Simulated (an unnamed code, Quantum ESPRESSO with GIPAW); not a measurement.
# 17O assignment in CsH2PO4

The values are calculated: DFT, PBEsol, plane-wave PAW (pslibrary 1.0.0 recipes), scalar-relativistic, GIPAW shieldings (Quantum ESPRESSO with GIPAW, a patched development version); field gradients by the unnamed code. Shieldings are without the macroscopic shape term, which is common to all sites.

```
Cs P O H
1.0
     4.88020    0.00000    0.00000
     0.00000    6.38300    0.00000
    -2.40946    0.00000    7.53620
Cs P O H
2 2 8 4
Direct
  0.03896 0.25000 0.26583
  0.96104 0.75000 0.73417
  0.53183 0.75000 0.23682
  0.46817 0.25000 0.76318
  0.57788 0.04942 0.87544
  0.42212 0.54942 0.12456
  0.42212 0.95058 0.12456
  0.57788 0.45058 0.87544
  0.38764 0.75000 0.39092
  0.61236 0.25000 0.60908
  0.85483 0.75000 0.32651
  0.14517 0.25000 0.67349
  0.50000 0.00000 0.00000
  0.50000 0.50000 0.00000
  0.16459 0.75000 0.35237
  0.83541 0.25000 0.64763
```

The cell is an entry of the Crystallography Open Database. The coordinates shown are those after relaxation (atoms relaxed).

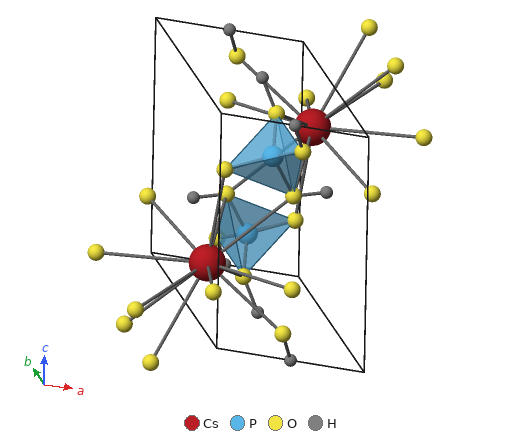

The structure (caesium red, phosphorus blue, oxygen yellow, hydrogen grey). Some periodic images of atoms are drawn too.

The O sites:

```
site  atom no.  atoms in cell  site symmetry                               surroundings     bonds (Å)
O(1)         5              4              1  in a symmetric O-H-O bridge; 5 neighbours  1.20 to 3.47
O(2)         9              2              m                     hydroxyl; 5 neighbours  1.04 to 3.61
O(3)        11              2              m            non-bridging on P; 4 neighbours  1.52 to 3.39
```

The lines, in order of position:

```
line  σ_iso (ppm)  relative area  span (ppm)  skew  |C_Q| (MHz)   η_Q
   A        172.3              1        83.4  0.88         6.89  0.78
   B        136.3              1        66.9  0.70         5.94  0.12
   C        126.2              2        77.4  0.42         5.98  0.51
```

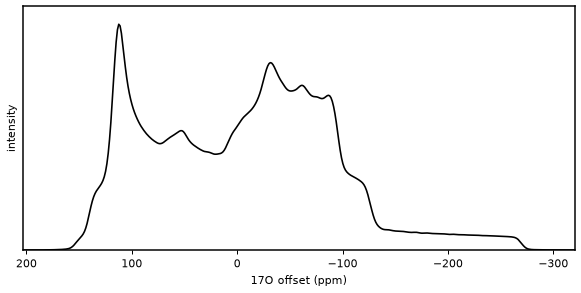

Simulated spectrum: 17O static powder, 14.1 T (81.4 MHz), central transition to second order, lines broadened by 8.5 ppm; the axis counts ppm from the isotropic position of the most shielded site, as −Δσ; rigid lattice, with dipolar and J couplings and satellite transitions left out. Most prominent maxima (ppm: height): 112: 1.00, -31: 0.83.

Assign each line to a crystallographic site.

By the calculation: A is O(2) (hydroxyl; 5 neighbours); B is O(3) (non-bridging on P; 4 neighbours); C is O(1) (in a symmetric O-H-O bridge; 5 neighbours). The areas settle C, whose multiplicities are unique. The kinds of oxygen differ: hydroxyl (O(2)) has σ near 172 ppm and |C_Q| near 6.9 MHz; non-bridging on P (O(3)) has σ near 136 ppm and |C_Q| near 5.9 MHz; in a symmetric O-H-O bridge (O(1)) has σ near 126 ppm and |C_Q| near 6.0 MHz.

Measured cost of this study's runs, whether or not they are used above (PBEsol, CsPH2O4, 16 atoms), on shared hosts:

| program | run | k-mesh | cutoff | hardware | wall time |
| --- | --- | --- | --- | --- | --- |
| unnamed code | SCF and fields at the nuclei | 4×3×3 | 420 eV | 8 threads of Arm Neoverse V1 | 1.5 s |

Each time is that of one step. Some steps read the files of earlier runs, which need not all be listed here.

[Banner, clock, file and message-heading lines were taken out of the pw.x and gipaw.x logs.]

[Logs are printed without paths, hosts, clocks, repeated set-up lines and the standing remarks that a program may print on its own settings, such as how far it seeks lower states.]

[Hosts, paths, dates, database ids (printed as entryN), source tags and the programs' standing remarks are cut or masked in the printed files.]

[This study's Quantum ESPRESSO runs used a patched development version (8.0dev).]
